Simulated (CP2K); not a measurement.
**HF/3-21G run of C4H4O (furan)**

What is the energy change on altering one bond length of C4H4O (furan) at HF/3-21G? 

Program for the calculation: CP2K 2026.2.

**The experiment to reproduce.**

NIST CCCBDB quotes, for the gas: dipole moment 0.66 D.

How close the calculation comes is told below.

## (1) The system as given

C4H4O has 9 atoms, charge 0, and is taken as a singlet. As SMILES, `c1ccoc1`. Geometry: relaxed at PBE0-D4/def2-TZVP.

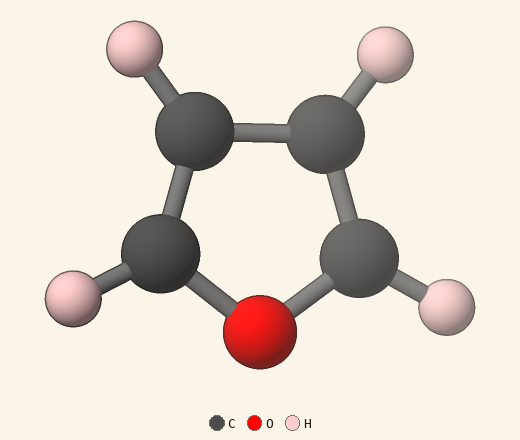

Viewed from a chosen angle; carbon dark grey, oxygen red, hydrogen pink.

## (2) A single-point energy at HF/3-21G

qs.inp

```
&FORCE_EVAL
  METHOD Quickstep
  &DFT
    BASIS_SET_FILE_NAME ./3_21g.basis
    POTENTIAL_FILE_NAME POTENTIAL
    &QS
      METHOD GAPW
      EPS_DEFAULT 1.0E-10
    &END QS
    &MGRID
      CUTOFF 280
      REL_CUTOFF 50
      NGRIDS 4
    &END MGRID
    &POISSON
      PERIODIC NONE
      POISSON_SOLVER MULTIPOLE
    &END POISSON
    &SCF
      SCF_GUESS ATOMIC
      EPS_SCF 1.0E-07
      MAX_SCF 150
      ADDED_MOS 10
      &DIAGONALIZATION
        ALGORITHM STANDARD
      &END DIAGONALIZATION
      &MIXING
        METHOD DIRECT_P_MIXING
        ALPHA 0.4
      &END MIXING
    &END SCF
    &XC
      &XC_FUNCTIONAL NONE
      &END XC_FUNCTIONAL
      &HF
        FRACTION 1
        &SCREENING
          EPS_SCHWARZ 1.0E-10
        &END SCREENING
        &MEMORY
          MAX_MEMORY 1050
        &END MEMORY
      &END HF
    &END XC
    &PRINT
      &MOMENTS
        PERIODIC F
        REFERENCE COM
        MAX_MOMENT 1
      &END MOMENTS
      &MO ON
        ENERGIES T
        OCCUPATION_NUMBERS T
        NDIGITS 6
        &EACH
          QS_SCF 0
        &END EACH
        ADD_LAST NUMERIC
      &END MO
      &LOWDIN ON
      &END LOWDIN
      &HIRSHFELD OFF
      &END HIRSHFELD
    &END PRINT
  &END DFT
  &SUBSYS
    &CELL
      ABC 10.2 11.3 9.4
      PERIODIC NONE
    &END CELL
    &COORD
      C      0.281100     0.977400    -0.084000
      C      0.817600    -0.248800    -0.579600
      C     -0.000500    -1.224800    -0.122600
      O     -1.001000    -0.697400     0.616400
      C     -0.817300     0.641100     0.630900
      H      0.663600     1.973100    -0.240900
      H      1.694300    -0.382300    -1.192800
      H     -0.006600    -2.296600    -0.230700
      H     -1.542600     1.212000     1.186300
    &END COORD
    &TOPOLOGY
      &CENTER_COORDINATES
      &END CENTER_COORDINATES
    &END TOPOLOGY
    &KIND C
      BASIS_SET 3-21G
      POTENTIAL ALL
      LEBEDEV_GRID 194
      RADIAL_GRID 100
    &END KIND
    &KIND O
      BASIS_SET 3-21G
      POTENTIAL ALL
      LEBEDEV_GRID 194
      RADIAL_GRID 100
    &END KIND
    &KIND H
      BASIS_SET 3-21G
      POTENTIAL ALL
      LEBEDEV_GRID 194
      RADIAL_GRID 100
    &END KIND
  &END SUBSYS
&END FORCE_EVAL
&GLOBAL
  PROJECT qs
  RUN_TYPE ENERGY
  PRINT_LEVEL MEDIUM
&END GLOBAL
```

On the command line:

```
$ OMP_NUM_THREADS=1 cp2k.psmp qs.inp > qs.out
```

The program printed:

```text
CP2K| version string:                                       CP2K version 2026.2
 CP2K| Input file name                                                    qs.inp

 GLOBAL| Basis set file name                                       ./3_21g.basis
 GLOBAL| Potential file name                                           POTENTIAL
 GLOBAL| Coordinate file name                                      __STD_INPUT__
 GLOBAL| Method name                                                        CP2K
 GLOBAL| Project name                                                         qs
 GLOBAL| Run type                                                         ENERGY
 GLOBAL| FFT library                                                       FFTW3
 GLOBAL| Diagonalization library                                       ScaLAPACK
 GLOBAL| Global print level                                               MEDIUM
 GLOBAL| Total number of message passing processes                             1
 GLOBAL| Number of threads for this process                                    1
 GLOBAL| CPU model name                                                  UNKNOWN

 CELL| Volume [angstrom^3]:                                          1083.444000
 CELL| Vector a [angstrom]:      10.200     0.000     0.000   |a| =    10.200000
 CELL| Vector b [angstrom]:       0.000    11.300     0.000   |b| =    11.300000
 CELL| Vector c [angstrom]:       0.000     0.000     9.400   |c| =     9.400000
 CELL| Angle (b,c), alpha [degree]:                                    90.000000
 CELL| Angle (a,c), beta  [degree]:                                    90.000000
 CELL| Angle (a,b), gamma [degree]:                                    90.000000
 CELL| Numerically orthorhombic:                                             YES
 CELL| Periodicity                                                          NONE

 GENERATE|  Preliminary Number of Bonds generated:                             0
 GENERATE|  Achieved consistency in connectivity generation.

 PW_GRID| Information for grid number                                          1
 PW_GRID| Cutoff [a.u.]                                                     24.9
 PW_GRID| spherical cutoff:                                                   NO
 PW_GRID|   Bounds   1              0      49                Points:          50
 PW_GRID|   Bounds   2              0      49                Points:          50
 PW_GRID|   Bounds   3              0      49                Points:          50
 PW_GRID| Volume element (a.u.^3)  0.5849E-01     Volume (a.u.^3)      7311.4426
 PW_GRID| Grid span                                                    HALFSPACE

 DFT| Spin restricted Kohn-Sham (RKS) calculation                            RKS
 DFT| Multiplicity                                                             1
 DFT| Number of spin states                                                    1
 DFT| Charge                                                                   0
 DFT| Self-interaction correction (SIC)                                       NO
 DFT| Cutoffs: density                                              1.000000E-10
 DFT|          gradient                                             1.000000E-10
 DFT|          tau                                                  1.000000E-10
 DFT|          cutoff_smoothing_range                               0.000000E+00
 DFT| XC density smoothing                                                  NONE
 DFT| XC derivatives                                                          PW

 FUNCTIONAL| NO EXCHANGE-CORRELATION FUNCTIONAL USED.

[... 203 lines left out ...]
  Step     Update method      Time    Convergence         Total energy    Change
[... 1 line left out ...]
  Decoupling Energy:                                               0.0000027513
[... 2 lines left out ...]
  Decoupling Energy:                                               0.0000052490
[... 1 line left out ...]
  Decoupling Energy:                                               0.0000086862
[... 1 line left out ...]
  Decoupling Energy:                                               0.0000150261
[... 1 line left out ...]
  Decoupling Energy:                                               0.0000208039
[... 1 line left out ...]
  Decoupling Energy:                                               0.0000249524
[... 1 line left out ...]
  Decoupling Energy:                                               0.0000276461
[... 1 line left out ...]
  Decoupling Energy:                                               0.0000321101
     8 DIIS/Diag.  0.46E-03    0.3     0.00021968      -227.3494587565  2.82E-02
  Decoupling Energy:                                               0.0000321042
     9 DIIS/Diag.  0.31E-03    0.3     0.00104961      -227.3494593308 -5.74E-07
  Decoupling Energy:                                               0.0000321608
    10 DIIS/Diag.  0.42E-03    0.3     0.00065721      -227.3494593011  2.98E-08
  Decoupling Energy:                                               0.0000321445
    11 DIIS/Diag.  0.54E-04    0.3     0.00005089      -227.3494596028 -3.02E-07
  Decoupling Energy:                                               0.0000321480
    12 DIIS/Diag.  0.25E-04    0.3     0.00002097      -227.3494596122 -9.46E-09
  Decoupling Energy:                                               0.0000321490
    13 DIIS/Diag.  0.66E-05    0.3     0.00000541      -227.3494596141 -1.82E-09
  Decoupling Energy:                                               0.0000321487
    14 DIIS/Diag.  0.21E-05    0.3     0.00000168      -227.3494596142 -1.41E-10
  Decoupling Energy:                                               0.0000321485
    15 DIIS/Diag.  0.66E-06    0.3     0.00000038      -227.3494596142 -1.26E-11
  Decoupling Energy:                                               0.0000321483
    16 DIIS/Diag.  0.30E-06    0.3     0.00000008      -227.3494596142 -8.53E-13

  *** SCF run converged in    16 steps ***

  Electronic density on regular grids:        -26.0344137825        9.9655862175
  Core density on regular grids:                3.9999999997      -32.0000000003
  Hard and soft densities (Lebedev):          -45.1898436859      -35.2242568579
  Total Rho_soft + Rho1_hard - Rho1_soft      -36.0000006105
  Total charge density (r-space):             -32.0000006108
  Total Rho_soft + Rho0_soft (g-space):        -0.0000006843

  Overlap energy of the core charge distribution:               0.00001166849972
  Self energy of the core charge distribution:               -195.00300253955095
  Core Hamiltonian energy:                                    -32.87560755660726
  Hartree energy:                                              70.39066443312740
  Exchange-correlation energy:                                  0.00000000000000
  Hartree-Fock Exchange energy:                               -30.26994995344147

  GAPW| Exc from hard and soft atomic rho1:                     0.00000000000000
  GAPW| local Eh = 1 center integrals:                        -39.59157566624311

  Total energy:                                              -227.34945961421568

 MO| EIGENVALUES AND OCCUPATION NUMBERS
 MO|
 MO|  Index      Eigenvalue [a.u.]        Eigenvalue [eV]             Occupation
 MO|      1             -20.534419            -558.769955               2.000000
 MO|      2             -11.236619            -305.763963               2.000000
 MO|      3             -11.236194            -305.752394               2.000000
[... 24 lines of this table left out ...]
 MO|     28               0.615012              16.735339               0.000000
 MO| Sum:                                                              36.000000
 MO| E(Fermi):           -0.325981 a.u.         -8.870397 eV
 MO| Band gap:            0.498828 a.u.         13.573797 eV

 !-----------------------------------------------------------------------------!
                     Mulliken Population Analysis

 #  Atom  Element  Kind  Atomic population                           Net charge
       1     C        1          6.339732                             -0.339732
       2     C        1          6.339562                             -0.339562
       3     C        1          5.853330                              0.146670
[... 5 lines of this table left out ...]
       9     H        3          0.731214                              0.268786
 # Total charge                             36.000000                  0.000000

 !-----------------------------------------------------------------------------!

 LOWDIN POPULATION ANALYSIS

 #  Atom  Element  Kind  Atomic population                           Net charge
       1     C        1          6.178239                             -0.178239
       2     C        1          6.177959                             -0.177959
       3     C        1          5.958852                              0.041148
[... 5 lines of this table left out ...]
       9     H        3          0.886804                              0.113196
 # Total charge                             36.000000                  0.000000

 ELECTRIC/MAGNETIC MOMENTS
  Reference Point [Bohr]              9.16596588     10.73534701      9.09646652
  Charges
    Electronic=    -36.00000000    Core=    36.00000000    Total=     0.00000000
  Dipoles are based on the traditional operator.
  Dipole moment [Debye]
    X=  0.7170909E+00 Y=  0.4913779E+00 Z= -0.4384484E+00  Total=      0.9736060

 ENERGY| Total FORCE_EVAL ( QS ) energy [hartree]           -227.349459614215675

 MEMORY| Estimated peak process memory [MiB]                                 556

 -------------------------------------------------------------------------------
 ----                             MULTIGRID INFO                            ----
 -------------------------------------------------------------------------------
 count for grid        1:           1667          cutoff [a.u.]          140.00
 count for grid        2:            362          cutoff [a.u.]           46.67
 count for grid        3:            136          cutoff [a.u.]           15.56
 count for grid        4:             12          cutoff [a.u.]            5.19
 total gridlevel count  :           2177

 -------------------------------------------------------------------------------
 -                                                                             -
 -                                T I M I N G                                  -
 -                                                                             -
 -------------------------------------------------------------------------------
 SUBROUTINE                       CALLS  ASD         SELF TIME        TOTAL TIME
                                MAXIMUM       AVERAGE  MAXIMUM  AVERAGE  MAXIMUM
 CP2K                                 1  1.0    0.012    0.012    5.050    5.050
 qs_energies                          1  2.0    0.000    0.000    4.740    4.740
 scf_env_do_scf                       1  3.0    0.000    0.000    4.540    4.540
 scf_env_do_scf_inner_loop           16  4.0    0.001    0.001    4.540    4.540
 qs_ks_update_qs_env                 16  5.0    0.000    0.000    3.220    3.220
 rebuild_ks_matrix                   16  6.0    0.000    0.000    3.219    3.219
 qs_ks_build_kohn_sham_matrix        16  7.0    0.002    0.002    3.219    3.219
 fft_wrap_pw1pw2                    182  9.3    0.002    0.002    2.916    2.916
 fft_wrap_pw1pw2_140                 83 10.1    0.035    0.035    2.706    2.706
 fft3d_s                            183 11.3    1.717    1.717    1.725    1.725
 qs_rho_update_rho_low               17  5.0    0.000    0.000    1.408    1.408
 calculate_rho_elec                  17  6.0    0.066    0.066    1.401    1.401
 density_rs2pw                       17  7.0    0.001    0.001    1.241    1.241
 pw_gather_s                        101 10.8    0.895    0.895    0.895    0.895
 sum_up_and_integrate                16  8.0    0.000    0.000    0.858    0.858
 -------------------------------------------------------------------------------

 -------------------------------------------------------------------------------
```

It took 5.4 s on 1 thread of Arm Neoverse V1, shared host; peak memory 0.54 GiB.

[end of part 1 of 2]
